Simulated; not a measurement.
# WS₂: electron bands

A single layer of WS₂ with a hexagonal cell, 3.1 Å from its lowest to its highest nuclei; a = 3.145 Å in the plane. These bands were calculated with the PBEsol functional (a plane-wave cutoff of 420 eV and 10 × 10 × 1 k-points). Zero is the top of the valence band.

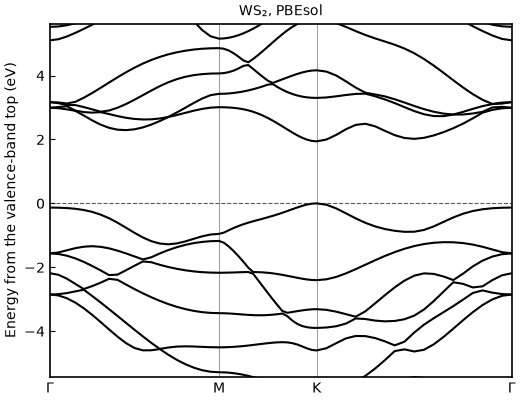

**Where on the path does the valence band peak?** At K.

**Where does the lowest empty state lie?** At K.

**Is the gap on this path direct, and how large is it?** Direct, 1.94 eV.

Gaps from PBEsol tend to fall short of measured ones, often by a third or more. Spin–orbit coupling is left out.

Measured cost: 15 s on 8 threads of Arm Neoverse V2, shared host (SCF, optical response and bands, PBEsol, WS2, 3 atoms, k-mesh 10×10×1, cutoff 420 eV, dense mesh 21×21×1).
